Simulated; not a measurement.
**LaNi2Ge2: elastic constants**

This session takes LaNi2Ge2 and sets out to get the elastic tensor.

Method: DFT PBE, scalar-relativistic, plane waves, PAW.

1 further run of the same task is left out (set aside as unsound or not needed).

**Measured values to compare with.**

From “Structural, Thermal, Magnetic and Electronic Transport Properties of the LaNi2(Ge1-xPx)2 System”, 2011, arxiv:1112.1864, for a ceramic of LaNi2Ge2: debye temperature 297 ± 2 K.

The runs below are set against these values where they give the same quantity.

## Step 1: The system as given

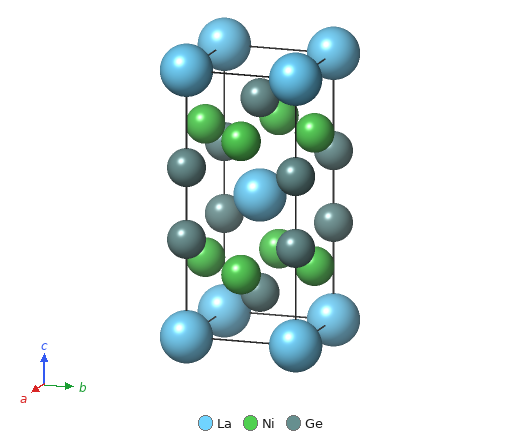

Start, viewed slightly off an axis; lanthanum blue, nickel green, germanium teal. Atoms on the faces are drawn again on the opposite ones. The cell drawn here is the conventional one.

As a file:

```
La Ni Ge
1.0
    -2.10292    2.10292    4.99498
     2.10292   -2.10292    4.99498
     2.10292    2.10292   -4.99498
La Ni Ge
1 2 2
Direct
  0.00000 0.00000 0.00000
  0.25000 0.75000 0.50000
  0.75000 0.25000 0.50000
  0.63474 0.63474 0.00000
  0.36526 0.36526 0.00000
```

It goes back to an entry of the Materials Project.

This cell was relaxed beforehand with the same method: volume 17.67 Å³/atom, gap on the mesh none (metal).

## Step 2: Elastic constants, atoms relaxed

Contents of input.yaml:

```yaml
crystal:
  lattice:
    - [-2.1029215382, 2.1029215382, 4.9949800179]
    - [2.1029215382, -2.1029215382, 4.9949800179]
    - [2.1029215382, 2.1029215382, -4.9949800179]
  atoms:
    - { symbol: La, position: [0.0, 0.0, 0.0] }
    - { symbol: Ni, position: [0.25, 0.75, 0.5] }
    - { symbol: Ni, position: [0.75, 0.25, 0.5] }
    - { symbol: Ge, position: [0.6347363564, 0.6347363564, 0.0] }
    - { symbol: Ge, position: [0.3652636436, 0.3652636436, 0.0] }
basis:
  ecutwfc: 420
kpoints:
  mp_grid: { grid: [6, 6, 6] }
hamiltonian:
  xc: pbe
scf:
  occupations: { method: fermi_dirac, width: 0.15 }
output:
  forces: true
  stress: true
  eigenvalues: true
elastic:
  mode: relaxed_ion
  amplitude: 0.005
  stencil: two_point
```

Launch:

```bash
dft run input.yaml --threads 1 --pin off --max-ram 2560MiB --backend cpu --events-out ev --progress --plain --runs-dir out
```

Standard output:

```text
Warning: RAYON_NUM_THREADS=1 ignored (pool sized by the plan → 1); use --threads N
band count auto-derived: 49 (N_el = 75.0; filled up to band 38; 45 by the electrons, moments and atoms)
Engine: dft, aarch64-unknown-linux-gnu
Pseudopotentials: kind: paw
Pseudopotential: La, paw, valence charge 11, recommended cutoff 420 eV (normal), La.paw
Pseudopotential: Ni, paw, valence charge 18, recommended cutoff 420 eV (normal), Ni.paw
Pseudopotential: Ge, paw, valence charge 14, recommended cutoff 420 eV (normal), Ge.paw
Functional definition: PBE
  parameter kappa = 0.804
  parameter beta = 0.06672455060314922
  exchange = pbe_x(kappa = kappa, mu = beta*pi^2/3)
  correlation = pbe_c(beta = beta)
Crystal: 5 atoms, lattice volume = 88.357 Å³
Basis set: ecut = 420 eV, 1685 PW (Γ), exchange–correlation on 80×80×80 points (8 copies of the dense FFT grid, shifted against one another)
Bands: 49, of which v1, the nominal top of the filled ones, is band 38 counted from 1 (37 counted from 0)
Symmetry: 16 space group operations
Space group: I4/mmm (ITA 139), of the structure as read, at distance tolerance 4.5e-5 Å
k-points: 30 of 216
Non-local potential: La, projectors of the file, l = 0: 3, l = 1: 2, l = 2: 2, l = 3: 3
Non-local potential: Ni, projectors of the file, l = 0: 3, l = 1: 2, l = 2: 3, l = 3: 1
Non-local potential: Ge, projectors of the file, l = 0: 2, l = 1: 2, l = 2: 3, l = 3: 1
PAW form: soft (Blöchl's): semilocal exchange-correlation on the pseudo side does not see the compensation charge
PAW one-centre angular grid: La, 590 points (default); XC on 64 Gauss nodes
PAW one-centre angular grid: Ni, 590 points (default); XC on 64 Gauss nodes
PAW one-centre angular grid: Ge, 590 points (default); XC on 64 Gauss nodes
Initial density: superposition of atomic densities (neutral atoms: chi_scale 0, normalization atom), corrected by the library's trained network
Initial wavefunctions: pseudopotential atomic-orbital guess
Functional: x = pbe(κ = 0.804, μ = 0.2195149727645171), c = pbe(β = 0.06672455060314922)
SCF iter   1: F=—  HF=-26523.085901 eV  |F-HF|=—  |Δ(HF+E_count)|=         —  Δρ=1.90e-3  dr2=2.10e-3  ethr=1.77e-3  ⟨swp⟩=5.4  Hψ=4986  notcnv=0
preconditioner: auto → Kerker (q_TF=auto, 2.655 Å⁻¹)  [metal: Δε(μ)=0.060 eV  Ē_g=14.174 eV  σ=0.150 eV  W_gap=0.10  n_scr=32 (ndim 8)  ℏωp=29.8 eV  f_vac=0.000  D(μ)=3.79/eV (n_scr^D=32)]
SCF iter   2: F=—  HF=-26523.085435 eV  |F-HF|=—  |Δ(HF+E_count)|=   4.66e-4  Δρ=7.82e-4  dr2=4.20e-4  ethr=2.81e-6  ⟨swp⟩=2.2  Hψ=2675  notcnv=0
SCF iter   3: F=—  HF=-26523.085533 eV  |F-HF|=—  |Δ(HF+E_count)|=   9.78e-5  Δρ=3.16e-4  dr2=1.19e-4  ethr=5.60e-7  ⟨swp⟩=2.0  Hψ=1837  notcnv=0
SCF iter   4: F=—  HF=-26523.085537 eV  |F-HF|=—  |Δ(HF+E_count)|=   4.13e-6  Δρ=8.04e-5  dr2=9.10e-6  ethr=1.59e-7  ⟨swp⟩=2.0  Hψ=1988  notcnv=0
SCF iter   5: F=—  HF=-26523.085543 eV  |F-HF|=—  |Δ(HF+E_count)|=   6.18e-6  Δρ=4.04e-5  dr2=2.05e-6  ethr=1.21e-8  ⟨swp⟩=2.0  Hψ=2327  notcnv=0
SCF iter   6: F=—  HF=-26523.085539 eV  |F-HF|=—  |Δ(HF+E_count)|=   3.49e-6  Δρ=1.26e-5  dr2=1.36e-7  ethr=2.73e-9  ⟨swp⟩=2.6  Hψ=2464  notcnv=0
SCF iter   7: F=—  HF=-26523.085539 eV  |F-HF|=—  |Δ(HF+E_count)|=   3.54e-8  Δρ=5.95e-6  dr2=2.48e-8  ethr=1.81e-10  ⟨swp⟩=2.0  Hψ=2391  notcnv=0
SCF iter   8: F=—  HF=-26523.085539 eV  |F-HF|=—  |Δ(HF+E_count)|=   2.51e-8  Δρ=1.70e-6  dr2=4.44e-9  ethr=3.30e-11  ⟨swp⟩=2.9  Hψ=2417  notcnv=0
SCF iter   9: F=—  HF=-26523.085539 eV  |F-HF|=—  |Δ(HF+E_count)|=  7.28e-10  Δρ=1.09e-6  dr2=6.77e-10  ethr=5.92e-12  ⟨swp⟩=2.0  Hψ=2339  notcnv=0
SCF iter  10: F=—  HF=-26523.085539 eV  |F-HF|=—  |Δ(HF+E_count)|=  4.37e-11  Δρ=1.64e-7  dr2=1.97e-11  ethr=9.03e-13 (applied; sched 1.00e-12)  ⟨swp⟩=2.1  Hψ=1850  notcnv=0
SCF iter  11: F=—  HF=-26523.085539 eV  |F-HF|=—  |Δ(HF+E_count)|=  7.28e-12  Δρ=3.92e-8  dr2=1.44e-12  ethr=2.63e-14 (applied; sched 1.00e-12)  ⟨swp⟩=2.0  Hψ=2338  notcnv=0
SCF iter  12: F=-26523.085539 eV  HF=-26523.085539 eV  |F-HF|=3.64e-12  |Δ(HF+E_count)|=  1.09e-11  Δρ=7.63e-9  dr2=5.66e-14  ethr=1.00e-12  ⟨swp⟩=3.8  Hψ=5984  notcnv=0
SCF 1 converged in 12 iterations: F = -26523.085539 eV  dr2 = 5.66e-14
relax step   1: F+E_penalty+E_count = -26523.08553926 eV  Δ(F+E_penalty+E_count) = +0.000e0 eV  max|allowed force component| = 3.656e-4 eV/Å  Δτ_max = 0.0000 Å  (12 SCF iters, accepted)
[... from here on, the SCF cycles and remarks between the steps are left out ...]
relax step   2: F+E_penalty+E_count = -26523.08553927 eV  Δ(F+E_penalty+E_count) = -1.160e-8 eV  max|allowed force component| = 1.580e-4 eV/Å  Δτ_max = 0.0000 Å  (10 SCF iters, accepted)
relax step   3: F+E_penalty+E_count = -26523.08553927 eV  Δ(F+E_penalty+E_count) = -2.670e-9 eV  max|allowed force component| = 6.252e-8 eV/Å  Δτ_max = 0.0000 Å  (10 SCF iters, accepted)
relax step   1: F+E_penalty+E_count = -26523.08408318 eV  Δ(F+E_penalty+E_count) = +0.000e0 eV  max|allowed force component| = 2.574e-2 eV/Å  Δτ_max = 0.0000 Å  (15 SCF iters, accepted)
relax step   2: F+E_penalty+E_count = -26523.08424869 eV  Δ(F+E_penalty+E_count) = -1.655e-4 eV  max|allowed force component| = 5.752e-3 eV/Å  Δτ_max = 0.0033 Å  (12 SCF iters, accepted)
relax step   3: F+E_penalty+E_count = -26523.08425500 eV  Δ(F+E_penalty+E_count) = -6.312e-6 eV  max|allowed force component| = 2.594e-4 eV/Å  Δτ_max = 0.0010 Å  (10 SCF iters, accepted)
relax step   4: F+E_penalty+E_count = -26523.08425502 eV  Δ(F+E_penalty+E_count) = -1.743e-8 eV  max|allowed force component| = 1.688e-6 eV/Å  Δτ_max = 0.0000 Å  (11 SCF iters, accepted)
relax step   1: F+E_penalty+E_count = -26523.08410699 eV  Δ(F+E_penalty+E_count) = +0.000e0 eV  max|allowed force component| = 2.410e-2 eV/Å  Δτ_max = 0.0000 Å  (14 SCF iters, accepted)
relax step   2: F+E_penalty+E_count = -26523.08426443 eV  Δ(F+E_penalty+E_count) = -1.574e-4 eV  max|allowed force component| = 1.465e-3 eV/Å  Δτ_max = 0.0041 Å  (12 SCF iters, accepted)
relax step   3: F+E_penalty+E_count = -26523.08426493 eV  Δ(F+E_penalty+E_count) = -5.064e-7 eV  max|allowed force component| = 5.619e-6 eV/Å  Δτ_max = 0.0002 Å  (9 SCF iters, accepted)
relax step   1: F+E_penalty+E_count = -26523.08452876 eV  Δ(F+E_penalty+E_count) = +0.000e0 eV  max|allowed force component| = 1.297e-2 eV/Å  Δτ_max = 0.0000 Å  (14 SCF iters, accepted)
relax step   2: F+E_penalty+E_count = -26523.08454609 eV  Δ(F+E_penalty+E_count) = -1.733e-5 eV  max|allowed force component| = 4.634e-4 eV/Å  Δτ_max = 0.0014 Å  (10 SCF iters, accepted)
relax step   3: F+E_penalty+E_count = -26523.08454611 eV  Δ(F+E_penalty+E_count) = -2.206e-8 eV  max|allowed force component| = 1.008e-6 eV/Å  Δτ_max = 0.0000 Å  (11 SCF iters, accepted)
relax step   1: F+E_penalty+E_count = -26523.08454630 eV  Δ(F+E_penalty+E_count) = +0.000e0 eV  max|allowed force component| = 1.397e-2 eV/Å  Δτ_max = 0.0000 Å  (13 SCF iters, accepted)
relax step   2: F+E_penalty+E_count = -26523.08456775 eV  Δ(F+E_penalty+E_count) = -2.145e-5 eV  max|allowed force component| = 9.743e-4 eV/Å  Δτ_max = 0.0014 Å  (10 SCF iters, accepted)
relax step   3: F+E_penalty+E_count = -26523.08456786 eV  Δ(F+E_penalty+E_count) = -1.052e-7 eV  max|allowed force component| = 2.218e-6 eV/Å  Δτ_max = 0.0001 Å  (12 SCF iters, accepted)
relax step   1: F+E_penalty+E_count = -26523.08499024 eV  Δ(F+E_penalty+E_count) = +0.000e0 eV  max|allowed force component| = 2.772e-2 eV/Å  Δτ_max = 0.0000 Å  (13 SCF iters, accepted)
relax step   2: F+E_penalty+E_count = -26523.08509443 eV  Δ(F+E_penalty+E_count) = -1.042e-4 eV  max|allowed force component| = 1.069e-2 eV/Å  Δτ_max = 0.0024 Å  (10 SCF iters, accepted)
relax step   3: F+E_penalty+E_count = -26523.08518010 eV  Δ(F+E_penalty+E_count) = -8.567e-5 eV  max|allowed force component| = 8.599e-3 eV/Å  Δτ_max = 0.0043 Å  (11 SCF iters, accepted)
relax step   4: F+E_penalty+E_count = -26523.08527130 eV  Δ(F+E_penalty+E_count) = -9.120e-5 eV  max|allowed force component| = 3.072e-3 eV/Å  Δτ_max = 0.0091 Å  (12 SCF iters, accepted)
relax step   5: F+E_penalty+E_count = -26523.08527254 eV  Δ(F+E_penalty+E_count) = -1.243e-6 eV  max|allowed force component| = 2.516e-4 eV/Å  Δτ_max = 0.0006 Å  (9 SCF iters, accepted)
relax step   6: F+E_penalty+E_count = -26523.08527256 eV  Δ(F+E_penalty+E_count) = -1.337e-8 eV  max|allowed force component| = 7.199e-5 eV/Å  Δτ_max = 0.0001 Å  (12 SCF iters, accepted)
relax step   7: F+E_penalty+E_count = -26523.08527256 eV  Δ(F+E_penalty+E_count) = -1.062e-9 eV  max|allowed force component| = 1.218e-6 eV/Å  Δτ_max = 0.0000 Å  (11 SCF iters, accepted)
relax step   1: F+E_penalty+E_count = -26523.08499024 eV  Δ(F+E_penalty+E_count) = +0.000e0 eV  max|allowed force component| = 2.772e-2 eV/Å  Δτ_max = 0.0000 Å  (13 SCF iters, accepted)
relax step   2: F+E_penalty+E_count = -26523.08526623 eV  Δ(F+E_penalty+E_count) = -2.760e-4 eV  max|allowed force component| = 5.021e-3 eV/Å  Δτ_max = 0.0175 Å  (12 SCF iters, accepted)
relax step   3: F+E_penalty+E_count = -26523.08527228 eV  Δ(F+E_penalty+E_count) = -6.051e-6 eV  max|allowed force component| = 1.604e-3 eV/Å  Δτ_max = 0.0015 Å  (11 SCF iters, accepted)
relax step   4: F+E_penalty+E_count = -26523.08527256 eV  Δ(F+E_penalty+E_count) = -2.808e-7 eV  max|allowed force component| = 2.346e-5 eV/Å  Δτ_max = 0.0002 Å  (8 SCF iters, accepted)
relax step   1: F+E_penalty+E_count = -26523.08526991 eV  Δ(F+E_penalty+E_count) = +0.000e0 eV  max|allowed force component| = 3.113e-4 eV/Å  Δτ_max = 0.0000 Å  (13 SCF iters, accepted)
relax step   2: F+E_penalty+E_count = -26523.08526992 eV  Δ(F+E_penalty+E_count) = -1.035e-8 eV  max|allowed force component| = 8.412e-8 eV/Å  Δτ_max = 0.0000 Å  (11 SCF iters, accepted)
relax step   1: F+E_penalty+E_count = -26523.08526991 eV  Δ(F+E_penalty+E_count) = +0.000e0 eV  max|allowed force component| = 3.113e-4 eV/Å  Δτ_max = 0.0000 Å  (13 SCF iters, accepted)
relax step   2: F+E_penalty+E_count = -26523.08526992 eV  Δ(F+E_penalty+E_count) = -8.400e-9 eV  max|allowed force component| = 1.345e-4 eV/Å  Δτ_max = 0.0000 Å  (10 SCF iters, accepted)
relax step   3: F+E_penalty+E_count = -26523.08526992 eV  Δ(F+E_penalty+E_count) = -1.935e-9 eV  max|allowed force component| = 1.995e-8 eV/Å  Δτ_max = 0.0000 Å  (10 SCF iters, accepted)
iter 1 solved again at ethr=1.00e-12 eV; its pass at ethr=3.10e-3 eV (dr2=4.27e-12 eV) is discarded
SCF iter   1: F=—  HF=-26523.085270 eV  |F-HF|=—  |Δ(HF+E_count)|=         —  Δρ=1.03e-7  dr2=5.16e-12  ethr=1.00e-12  ⟨swp⟩=2.7  Hψ=8943  notcnv=0
SCF iter   2: F=—  HF=-26523.085270 eV  |F-HF|=—  |Δ(HF+E_count)|=   1.59e-7  Δρ=4.60e-8  dr2=8.65e-13  ethr=6.88e-15 (applied; sched 1.00e-12)  ⟨swp⟩=3.9  Hψ=5470  notcnv=0
SCF iter   3: F=—  HF=-26523.085270 eV  |F-HF|=—  |Δ(HF+E_count)|=  7.28e-12  Δρ=3.13e-8  dr2=4.22e-13  ethr=1.15e-15 (applied; sched 1.00e-12)  ⟨swp⟩=2.4  Hψ=3147  notcnv=0
SCF iter   4: F=—  HF=-26523.085270 eV  |F-HF|=—  |Δ(HF+E_count)|=  7.28e-12  Δρ=2.18e-8  dr2=2.18e-13  ethr=5.62e-16 (applied; sched 1.00e-12)  ⟨swp⟩=1.0  Hψ=2255  notcnv=0
SCF iter   5: F=—  HF=-26523.085270 eV  |F-HF|=—  |Δ(HF+E_count)|=    0.00e0  Δρ=1.56e-8  dr2=1.16e-13  ethr=2.91e-16 (applied; sched 1.00e-12)  ⟨swp⟩=1.0  Hψ=2255  notcnv=0
iter 6 did not close the SCF: its close was put off for the readings that it lacked (scf_convergence_deferred on its scf_iter line)
SCF iter   6: F=-26523.085270 eV  HF=-26523.085270 eV  |F-HF|=1.09e-11  |Δ(HF+E_count)|=  7.28e-12  Δρ=1.32e-8  dr2=8.38e-14  ethr=1.55e-16 (applied; sched 1.00e-12)  ⟨swp⟩=1.0  Hψ=2254  notcnv=0
iter 7 did not close the SCF: its close was put off for the readings that it lacked (scf_convergence_deferred on its scf_iter line)
SCF iter   7: F=-26523.085270 eV  HF=-26523.085270 eV  |F-HF|=0.00e0  |Δ(HF+E_count)|=  3.64e-12  Δρ=1.00e-8  dr2=4.89e-14  ethr=1.33e-16 (applied; sched 1.00e-12)  ⟨swp⟩=1.0  Hψ=2255  notcnv=0
iter 8 did not close the SCF: its close was put off for the readings that it lacked (scf_convergence_deferred on its scf_iter line)
SCF iter   8: F=-26523.085270 eV  HF=-26523.085270 eV  |F-HF|=7.28e-12  |Δ(HF+E_count)|=  3.64e-12  Δρ=7.96e-9  dr2=3.07e-14  ethr=1.33e-16 (applied; sched 1.00e-12)  ⟨swp⟩=1.0  Hψ=2254  notcnv=0
iter 9 did not close the SCF: its close was put off for the readings that it lacked (scf_convergence_deferred on its scf_iter line)
SCF iter   9: F=-26523.085270 eV  HF=-26523.085270 eV  |F-HF|=3.64e-12  |Δ(HF+E_count)|=  3.64e-12  Δρ=4.90e-9  dr2=1.17e-14  ethr=1.33e-16 (applied; sched 1.00e-12)  ⟨swp⟩=1.1  Hψ=2259  notcnv=0
SCF iter  10: F=-26523.085270 eV  HF=-26523.085270 eV  |F-HF|=0.00e0  |Δ(HF+E_count)|=  3.64e-12  Δρ=4.57e-11  dr2=1.63e-18  ethr=1.00e-12  ⟨swp⟩=2.8  Hψ=6630  notcnv=0
SCF 41 converged in 10 iterations: F = -26523.085270 eV  dr2 = 1.63e-18
SCF converged after 14 iterations
Free energy (F): -26523.085539 eV
Harris-Foulkes:  -26523.085539 eV  (|F-HF|=0.00e0)
Internal energy: -26522.803854 eV  (E = F + TS)
E sigma→0 (E₀):  -26522.944697 eV
Entropy (-TS):   -0.281685 eV (-56.337 meV/atom)
Fermi energy:    13.700775 eV
--- Per-component energies (eV) ---
  E_band       = -880.459588
  E_kinetic    = 984.641736
  E_local      = -14201.676744  (includes V_loc(G=0)·N_el)
  E_nonlocal   = 2210.161264
  E_hartree    = 6188.764258
  E_xc         = -461.483174
  E_vxc        = -497.470628  (∫ρ·V_xc dr)
  E_paw        = -12722.960811  (= ΣΔE_a)
  E_vpaw       = -1753.645396  (= ΣTr[D̂ρ^β])
  E_aug_tail   = 0.001663  (compensation charges beyond the density's cutoff)
  E_ewald      = -8520.252047
  E_smearing   = -0.281685  (= −TS)
  E_closure    = 0.000000  (closes the sum)
  Σ components = -26523.085539   (vs F -26523.085539, Δ=0.00e0)
--- Forces (eV/Å), atoms counted from 1 ---
  atom   1  La    -0.00000000     0.00000000    -0.00000000
  atom   2  Ni     0.00000000     0.00000000     0.00000000
  atom   3  Ni     0.00000000     0.00000000     0.00000000
  atom   4  Ge     0.00000000    -0.00000000    -0.00000006
  atom   5  Ge     0.00000000    -0.00000000     0.00000006
  max |Σ_I F_I| component: 1.39e-17 eV/Å
--- Stress (GPa, compression-positive) ---
       -0.001355       0.000000      -0.000000
        0.000000      -0.001355      -0.000000
        0.000000       0.000000      -0.002395
  P = ⅓ Tr σ = -0.0017 GPa (-0.017 kbar)
--- Band table (eV; the first three rows and the last of 30) ---
  k-point 0: bands = ["-89.3426", "-89.3408", "-49.7608", "-49.7608", "-49.7480", "-49.7470", "-49.7470", "-49.7455", "-18.5590", "-10.4499", "-10.4055", "-10.4055", "-10.3692", "-10.3692", "-10.3482", "-10.3467", "-10.3431", "-10.3355", "-10.3221", "-2.3683", "-2.2227", "-2.2227", "2.9055", "6.4298", "8.6801", "10.8886", "10.8886", "11.1947", "11.5075", "11.5075", "11.7626", "12.1155", "12.4112", "12.4112", "12.4266", "12.4620", "12.8871", "13.3047", "15.0355", "15.0355", "15.5038", "16.1258", "16.2334", "16.2480", "16.2480", "16.9600", "17.0234", "17.0234", "17.7680"]
[... 3 lines left out ...]
--- Elastic constants: 4 strain directions × 2 members + reference (group order 16) ---
  dense FFT box of the reference and of every strained cell: 40×40×40
  strains applied: 11, 33, 23, 12; error gains: componentwise 1.00 (the most a stress slope's error grows in a printed constant), spectral 1.41 (1 for all six strains in a standard setting)
  reference relaxed by the batch: 3 steps; max|allowed force component| 3.66e-4 eV/Å at the deck's positions, 6.25e-8 at the last accepted step, 6.22e-8 by the solve of record
  largest displacement 3.9e-5 Å; the constants are those of the deck's cell at these positions:
  atoms:
    - { symbol: La, position: [1.144794224013072e-35, -9.687821120710623e-35, -8.54302689669755e-35] }
    - { symbol: Ni, position: [0.25, 0.7499999999999999, 0.49999999999999994] }
    - { symbol: Ni, position: [0.7499999999999999, 0.25, 0.49999999999999994] }
    - { symbol: Ge, position: [0.6347402646994503, 0.6347402646994503, 3.691961372442157e-35] }
    - { symbol: Ge, position: [0.3652597353005496, 0.3652597353005496, 3.62041173344134e-35] }
  C = ∂σ_k/∂η_j (tension-positive GPa; Voigt order 11 22 33 23 13 12):
       185.215     58.779     76.917      0.000      0.000     -0.000
        58.779    185.215     76.917     -0.000      0.000     -0.000
        76.880     76.880    141.943      0.000      0.000      0.000
         0.000      0.000      0.000     38.064      0.000      0.000
         0.000      0.000     -0.000      0.000     38.064     -0.000
         0.000      0.000     -0.000      0.000      0.000     38.278
  reference stress σ⁰ (GPa):      0.001      0.001      0.002      0.000      0.000     -0.000
  C* (energy form; C + prestress term) asymmetry max|C*_kj − C*_jk| = 3.637e-2 GPa — a small one proves nothing (zero by symmetry where the batch's group is 432, −43m or m−3m); a large one is finite-difference/SCF noise where every solve meets its electron count
  moduli (Voigt/Reuss/Hill, GPa): K = 104.17/103.53/103.85   G = 42.87/41.02/41.94   E = 110.90   ν = 0.322
  mechanically stable: yes (min eigenvalue of sym C = 38.06 GPa)
  the stresses are not corrected for the forces that the relaxations left standing (`elastic.f_tol`)
  strain η (Voigt 11):  stress-route row diagonal C_11 = 185.22 GPa, energy-path curvature d²(F+E_count+ΔE)/dδ²/Ω₀ = 185.19 GPa
         δ    σ_11 (GPa)             F (eV)   n_scf  n_hpsi   n_pw
    -5.000e-3      -0.9356      -26523.0842550      10   38192   1742   relax 4 steps, max|allowed force component| 1.69e-6 eV/Å
     5.000e-3       0.9165      -26523.0842649       9   35980   1746   relax 3 steps, max|allowed force component| 5.62e-6 eV/Å
  strain η (Voigt 33):  stress-route row diagonal C_33 = 141.94 GPa, energy-path curvature d²(F+E_count+ΔE)/dδ²/Ω₀ = 142.02 GPa
         δ    σ_33 (GPa)             F (eV)   n_scf  n_hpsi   n_pw
    -5.000e-3      -0.7219      -26523.0845461      10   25222   1740   relax 3 steps, max|allowed force component| 1.01e-6 eV/Å
     5.000e-3       0.6975      -26523.0845679      10   25244   1748   relax 3 steps, max|allowed force component| 2.22e-6 eV/Å
  strain η (Voigt 23):  stress-route row diagonal C_44 = 38.06 GPa, energy-path curvature d²(F+E_count+ΔE)/dδ²/Ω₀ = 37.99 GPa
         δ    σ_23 (GPa)             F (eV)   n_scf  n_hpsi   n_pw
    -5.000e-3      -0.1903      -26523.0852726      10   57201   1744   relax 7 steps, max|allowed force component| 1.22e-6 eV/Å
     5.000e-3       0.1903      -26523.0852726       9   53527   1744   relax 4 steps, max|allowed force component| 2.35e-5 eV/Å
  strain η (Voigt 12):  stress-route row diagonal C_66 = 38.28 GPa, energy-path curvature d²(F+E_count+ΔE)/dδ²/Ω₀ = 38.36 GPa
         δ    σ_12 (GPa)             F (eV)   n_scf  n_hpsi   n_pw
    -5.000e-3      -0.1914      -26523.0852699      10   38635   1746   relax 2 steps, max|allowed force component| 8.41e-8 eV/Å
     5.000e-3       0.1914      -26523.0852699      10   38718   1746   relax 3 steps, max|allowed force component| 2.00e-8 eV/Å
```

Run time: 11 min. Hardware: 1 thread of Arm Neoverse V1, shared host; peak memory 0.6 GiB.

Derived from the tensor and the density, 7.547 g/cm³, with v_l = √((B+4G/3)/ρ), v_t = √(G/ρ), v_m = [(2/v_t³+1/v_l³)/3]^(−1/3) and Θ = (ħ/k_B)·v_m·(6π²n/V)^(1/3):

| quantity | value |
| --- | --- |
| bulk modulus B | 103.9 GPa |
| shear modulus G | 41.9 GPa |
| B/G | 2.48 |
| universal anisotropy index | 0.23 |
| sound speeds v_l, v_t | 4601, 2358 m/s |
| Debye temperature Θ | 302 K |

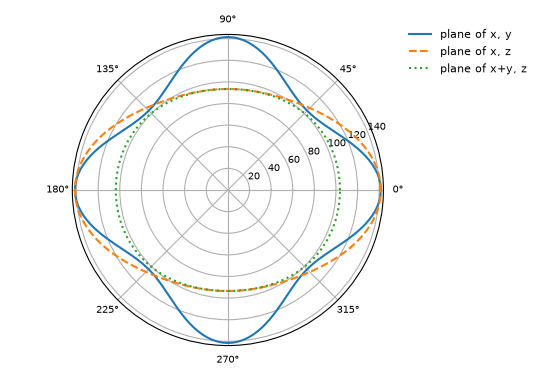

Young's modulus (GPa, as the radius) by direction in planes through the Cartesian axes; the angle runs from the first direction named to the second, and planes that repeat another are left out.

## Step 3: Results

| quantity | value |
| --- | --- |
| C11, C12, C44 (relaxed-ion) | 185, 59, 38 GPa |
| C33, C13, C66 (relaxed-ion) | 142, 77, 38 GPa |
| B, G, E (Hill) (relaxed-ion) | 104, 42, 111 GPa |
| Poisson ratio (relaxed-ion) | 0.32 |
| Debye temperature | 302 K |

What this shows: It is stable against strain: the least eigenvalue of C is 38 GPa. B/G = 2.48 lies over 1.75, which by Pugh's rule of thumb suggests ductile behaviour; Young's modulus ranges from about 93 to 142 GPa with direction. Against the measured Debye temperature of LaNi2Ge2, 297 K (ceramic; “Structural, Thermal, Magnetic and Electronic Transport Properties of the LaNi2(Ge1-xPx)2 System”, 2011, arxiv:1112.1864), the calculated 302 K is off by +1.6 %. Spin-orbit coupling is left out for La. Spin polarisation is off in the runs that give these values; a magnetic solution could lie lower.
